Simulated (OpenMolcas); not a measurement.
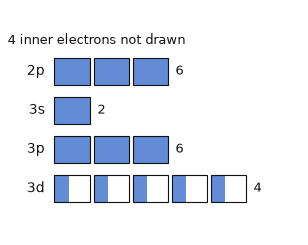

**Figure 1.** The outer shells of the leading configuration of the lowest level: a box for each of the 2l + 1 orbitals, shaded by the share of the shell that is filled, with the electron count at the right.

**Multiconfigurational calculation, with input and output: Mn³⁺**

Mn³⁺, among 4 point charges of −1.5 e at 2.07 Å, tetrahedron (Td), whose field is part of the energies. Computed at this level: state-averaged SS-CASPT2, IPEA shift 0.25, imaginary shift 0.1 hartree, closed shells 3s 3p correlated, active space 4 electrons in the shell 3d, basis ANO-RCC-VDZP, DKH2 scalar Hamiltonian, spin-orbit coupling by RASSI with atomic mean-field integrals (OpenMolcas).

**The input**
```
&GATEWAY
Coord
1

Mn 0.0 0.0 0.0
Basis=ANO-RCC-VDZP
Group=NoSym
NoMove
AngMom=0.0 0.0 0.0
AMFI
XField
4 Angstrom 0
1.195115 1.195115 1.195115 -1.500000
1.195115 -1.195115 -1.195115 -1.500000
-1.195115 1.195115 -1.195115 -1.500000
-1.195115 -1.195115 1.195115 -1.500000
&SEWARD
&RASSCF
FileOrb=start.orb
Symmetry=1
Spin=5
nActEl=4 0 0
Inactive=9
Ras2=5
CIRoot=5 5 1
SDav=5
CIMx=300
Iter=120 100
PrWF=0.3
OrbListing=Nothing
MaxOrb=0
>>> COPY $Project.JobIph JOB001
&RASSCF
FileOrb=start.orb
Symmetry=1
Spin=3
nActEl=4 0 0
Inactive=9
Ras2=5
CIRoot=45 45 1
SDav=45
CIMx=300
Iter=120 100
PrWF=0.3
OrbListing=Nothing
MaxOrb=0
>>> COPY $Project.JobIph JOB002
&RASSCF
FileOrb=start.orb
Symmetry=1
Spin=1
nActEl=4 0 0
Inactive=9
Ras2=5
CIRoot=50 50 1
SDav=50
CIMx=300
Iter=120 100
PrWF=0.3
OrbListing=Nothing
MaxOrb=0
>>> COPY $Project.JobIph JOB003
&RASSI
NrOfJobIphs=3 5 45 50
1 2 3 4 5
1 2 3 4 5 6 7 8 9 10 11 12 13 14 15 16 17 18 19 20 21 22 23 24 25 26 27
28 29 30 31 32 33 34 35 36 37 38 39 40 41 42 43 44 45
1 2 3 4 5 6 7 8 9 10 11 12 13 14 15 16 17 18 19 20 21 22 23 24 25 26 27
28 29 30 31 32 33 34 35 36 37 38 39 40 41 42 43 44 45 46 47 48 49 50
IphNames
JOB001
JOB002
JOB003
EJob
SpinOrbit
DIPRint=1.0
SOCoupling=1000.0
Subsets=2
Property=9
'ANGMOM' 1 'ANGMOM' 2 'ANGMOM' 3 'MLTPL  1' 1 'MLTPL  1' 2 'MLTPL  1' 3
'AMFI' 1 'AMFI' 2 'AMFI' 3
SOProperty=3
'ANGMOM' 1 'ANGMOM' 2 'ANGMOM' 3
>>> COPY JOB001 $Project.JobIph
&CASPT2
Multistate=5 1 2 3 4 5
NoMult
Frozen=5
IPEA=0.25
Imaginary=0.1
MaxIter=60
WThr=0.0 0.3 0.05
PrWF=0.5
NoMix
>>> COPY JOB002 $Project.JobIph
&CASPT2
Multistate=45 1 2 3 4 5 6 7 8 9 10 11 12 13 14 15 16 17 18 19 20 21 22
23 24 25 26 27 28 29 30 31 32 33 34 35 36 37 38 39 40 41 42 43 44 45
NoMult
Frozen=5
IPEA=0.25
Imaginary=0.1
MaxIter=60
WThr=0.0 0.3 0.05
PrWF=0.5
NoMix
>>> COPY JOB003 $Project.JobIph
&CASPT2
Multistate=50 1 2 3 4 5 6 7 8 9 10 11 12 13 14 15 16 17 18 19 20 21 22
23 24 25 26 27 28 29 30 31 32 33 34 35 36 37 38 39 40 41 42 43 44 45 46
47 48 49 50
NoMult
Frozen=5
IPEA=0.25
Imaginary=0.1
MaxIter=60
WThr=0.0 0.3 0.05
PrWF=0.5
NoMix
```

The file start.orb holds starting orbitals from an earlier step. A driver script formed the levels outside the program, from RASSI's spin-orbit matrix and the CASPT2 energies (for multi-state variants, the effective Hamiltonian), averaged over the components of each term or state. The log and the time are those of the CASPT2 step.

Hardware: 1 CPU thread, shared host.

Launched with:
```bash
OMP_NUM_THREADS=1 MOLCAS_MEM=1689 MOLCAS_PROJECT=a pymolcas a.inp > a.log  # once for each step of the input, in one work folder
```

**Log (extracts)**
```
--- CASPT2 ---
Orbital specifications:
      -----------------------

      Symmetry species                           1
                                                 a
      Frozen orbitals                            5
      Inactive orbitals                          4
      Active orbitals                            5
      Secondary orbitals                        20
      Deleted orbitals                           0
      Number of basis functions                 34
Type of calculation                        SS-CASPT2
      Fock operator                              state-specific
      IPEA shift                                 0.25
      Real shift                                 0.00
      Imaginary shift                            0.10
      The input orbitals will be transformed to quasi-canonical
Reference energy:       -1160.0078982457
      E2 (Non-variational):      -0.2602904825
      Shift correction:          -0.0000738392
      E2 (Variational):          -0.2603643217
      Total energy:           -1160.2682625674
      Residual norm:              0.0000004260
      Reference weight:           0.96095
      Contributions to the CASPT2 correlation energy
      Active & Virtual Only:         -0.0321637721
      One Inactive Excited:          -0.1271346821
      Two Inactive Excited:          -0.1009920282
Reference energy:       -1160.0078982457
      E2 (Non-variational):      -0.2602550631
      Shift correction:          -0.0000737825
      E2 (Variational):          -0.2603288456
      Total energy:           -1160.2682270913
      Residual norm:              0.0000004218
      Reference weight:           0.96097
      Contributions to the CASPT2 correlation energy
      Active & Virtual Only:         -0.0321552687
      One Inactive Excited:          -0.1271074819
      Two Inactive Excited:          -0.1009923125
::    CASPT2 Root  1     Total energy:  -1160.26826257
::    CASPT2 Root  2     Total energy:  -1160.26822709
::    CASPT2 Root  3     Total energy:  -1160.26826440
::    CASPT2 Root  4     Total energy:  -1160.26254358
::    CASPT2 Root  5     Total energy:  -1160.26262798
--- CASPT2 ---
Orbital specifications:
      -----------------------

      Symmetry species                           1
                                                 a
      Frozen orbitals                            5
      Inactive orbitals                          4
      Active orbitals                            5
      Secondary orbitals                        20
      Deleted orbitals                           0
      Number of basis functions                 34
Type of calculation                        SS-CASPT2
      Fock operator                              state-specific
      IPEA shift                                 0.25
      Real shift                                 0.00
      Imaginary shift                            0.10
      The input orbitals will be transformed to quasi-canonical
Reference energy:       -1159.9028091513
      E2 (Non-variational):      -0.2635048556
      Shift correction:          -0.0000860397
      E2 (Variational):          -0.2635908953
      Total energy:           -1160.1664000466
      Residual norm:              0.0000001723
      Reference weight:           0.95958
      Contributions to the CASPT2 correlation energy
      Active & Virtual Only:         -0.0320526484
      One Inactive Excited:          -0.1346899306
      Two Inactive Excited:          -0.0967622765
Reference energy:       -1159.9028091513
      E2 (Non-variational):      -0.2635182568
      Shift correction:          -0.0000861568
      E2 (Variational):          -0.2636044136
      Total energy:           -1160.1664135649
      Residual norm:              0.0000001731
      Reference weight:           0.95957
      Contributions to the CASPT2 correlation energy
      Active & Virtual Only:         -0.0320568126
      One Inactive Excited:          -0.1347048723
      Two Inactive Excited:          -0.0967565719
::    CASPT2 Root  1     Total energy:  -1160.16640005
::    CASPT2 Root  2     Total energy:  -1160.16641356
::    CASPT2 Root  3     Total energy:  -1160.16639197
::    CASPT2 Root  4     Total energy:  -1160.16532907
::    CASPT2 Root  5     Total energy:  -1160.16536398
::    CASPT2 Root  6     Total energy:  -1160.16552212
::    CASPT2 Root  7     Total energy:  -1160.16358332
::    CASPT2 Root  8     Total energy:  -1160.16360480
::    CASPT2 Root  9     Total energy:  -1160.16355995
::    CASPT2 Root 10     Total energy:  -1160.16193568
::    CASPT2 Root 11     Total energy:  -1160.16229652
::    CASPT2 Root 12     Total energy:  -1160.16469341
::    CASPT2 Root 13     Total energy:  -1160.16470087
::    CASPT2 Root 14     Total energy:  -1160.16469972
::    CASPT2 Root 15     Total energy:  -1160.15744169
::    CASPT2 Root 16     Total energy:  -1160.15749072
::    CASPT2 Root 17     Total energy:  -1160.15747959
::    CASPT2 Root 18     Total energy:  -1160.15738533
::    CASPT2 Root 19     Total energy:  -1160.15734800
::    CASPT2 Root 20     Total energy:  -1160.15729300
::    CASPT2 Root 21     Total energy:  -1160.15561249
::    CASPT2 Root 22     Total energy:  -1160.14715997
::    CASPT2 Root 23     Total energy:  -1160.14716570
::    CASPT2 Root 24     Total energy:  -1160.14716623
::    CASPT2 Root 25     Total energy:  -1160.14355335
::    CASPT2 Root 26     Total energy:  -1160.14346787
::    CASPT2 Root 27     Total energy:  -1160.14206334
::    CASPT2 Root 28     Total energy:  -1160.14142682
::    CASPT2 Root 29     Total energy:  -1160.14142210
::    CASPT2 Root 30     Total energy:  -1160.14104803
--- CASPT2 ---
Orbital specifications:
      -----------------------

      Symmetry species                           1
                                                 a
      Frozen orbitals                            5
      Inactive orbitals                          4
      Active orbitals                            5
      Secondary orbitals                        20
      Deleted orbitals                           0
      Number of basis functions                 34
Type of calculation                        SS-CASPT2
      Fock operator                              state-specific
      IPEA shift                                 0.25
      Real shift                                 0.00
      Imaginary shift                            0.10
      The input orbitals will be transformed to quasi-canonical
Reference energy:       -1159.8529002782
      E2 (Non-variational):      -0.2621053628
      Shift correction:          -0.0000735433
      E2 (Variational):          -0.2621789062
      Total energy:           -1160.1150791843
      Residual norm:              0.0000002335
      Reference weight:           0.96117
      Contributions to the CASPT2 correlation energy
      Active & Virtual Only:         -0.0307629298
      One Inactive Excited:          -0.1361244147
      Two Inactive Excited:          -0.0952180184
Reference energy:       -1159.8508294794
      E2 (Non-variational):      -0.2639513083
      Shift correction:          -0.0000785039
      E2 (Variational):          -0.2640298122
      Total energy:           -1160.1148592916
      Residual norm:              0.0000004030
      Reference weight:           0.96021
      Contributions to the CASPT2 correlation energy
      Active & Virtual Only:         -0.0307277488
      One Inactive Excited:          -0.1389123917
      Two Inactive Excited:          -0.0943111677
::    CASPT2 Root  1     Total energy:  -1160.11507918
::    CASPT2 Root  2     Total energy:  -1160.11485929
::    CASPT2 Root  3     Total energy:  -1160.11512476
::    CASPT2 Root  4     Total energy:  -1160.11567662
::    CASPT2 Root  5     Total energy:  -1160.11424763
::    CASPT2 Root  6     Total energy:  -1160.11428214
::    CASPT2 Root  7     Total energy:  -1160.11430321
::    CASPT2 Root  8     Total energy:  -1160.11174937
::    CASPT2 Root  9     Total energy:  -1160.11176849
::    CASPT2 Root 10     Total energy:  -1160.11197708
::    CASPT2 Root 11     Total energy:  -1160.10963098
::    CASPT2 Root 12     Total energy:  -1160.10959777
::    CASPT2 Root 13     Total energy:  -1160.10962319
::    CASPT2 Root 14     Total energy:  -1160.11935920
::    CASPT2 Root 15     Total energy:  -1160.11912220
::    CASPT2 Root 16     Total energy:  -1160.11981491
::    CASPT2 Root 17     Total energy:  -1160.11914736
::    CASPT2 Root 18     Total energy:  -1160.11721497
::    CASPT2 Root 19     Total energy:  -1160.11691614
::    CASPT2 Root 20     Total energy:  -1160.11201453
::    CASPT2 Root 21     Total energy:  -1160.11196820
::    CASPT2 Root 22     Total energy:  -1160.11176364
::    CASPT2 Root 23     Total energy:  -1160.10718846
::    CASPT2 Root 24     Total energy:  -1160.07842093
::    CASPT2 Root 25     Total energy:  -1160.07830755
::    CASPT2 Root 26     Total energy:  -1160.07839217
::    CASPT2 Root 27     Total energy:  -1160.07195688
::    CASPT2 Root 28     Total energy:  -1160.07185775
::    CASPT2 Root 29     Total energy:  -1160.05134960
::    CASPT2 Root 30     Total energy:  -1160.04949408
```

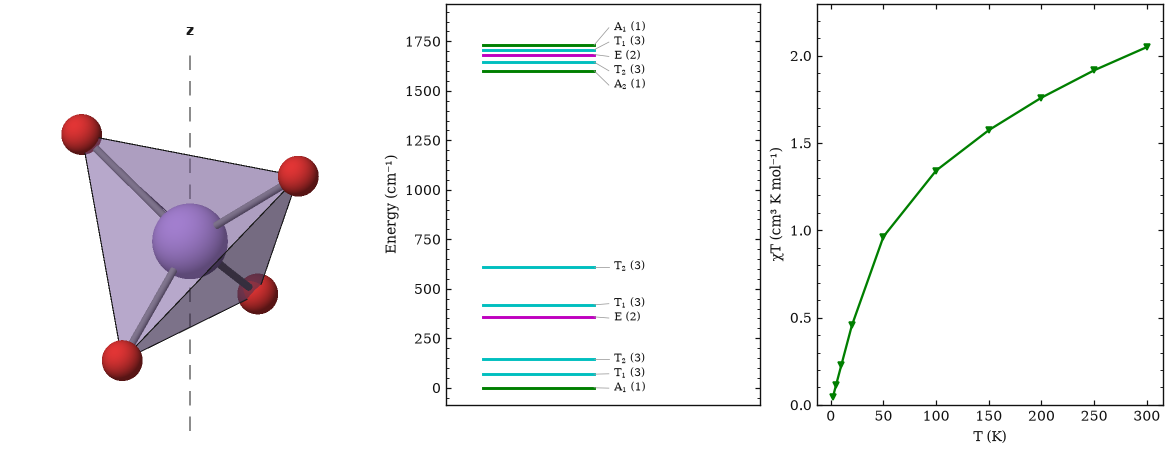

**Figure 2.** Mn³⁺ (3d⁴) among 4 point charges of −1.5 e at 2.07 Å, arranged as: tetrahedron (Td), with its levels and susceptibility. Labels give the representation in O, Td, D4 or D3 as the site allows (double group for half-integer spin) where it could be assigned and, in brackets, the degeneracy; spin-free states, where drawn, share the zero of the spin-orbit levels. Powder susceptibility by Van Vleck's formula. The ground level is A₁, non-degenerate, 100 % from states of spin multiplicity 5. The next level lies at 69 cm⁻¹ (T₁). χT is 0.0455 cm³ K mol⁻¹ at 2 K and 2.05 at 300 K, an effective moment of 4.05 μB.

**Results in brief**

| quantity | value |
| --- | --- |
| outcome | converged |
| energy of the lowest spin-free term | −1160.26825 hartree |
| energy of the lowest spin-orbit level | −1160.26994 hartree |
| CASPT2 correlation energy | −0.2604 hartree |
| largest spread among components of a term | 179.4 cm⁻¹ |
| lowest reference weight | 0.946 |
| wall time | 5.5 s |

**Notes**

The components of ¹T1, which symmetry makes degenerate, are split by 179 cm⁻¹ in CASPT2, and those of 13 more by over 50 cm⁻¹. This is an artefact; the levels of such states rest on averages and are uncertain by about as much. To bear in mind: point charges lack covalency, field too small at true ligand charges.
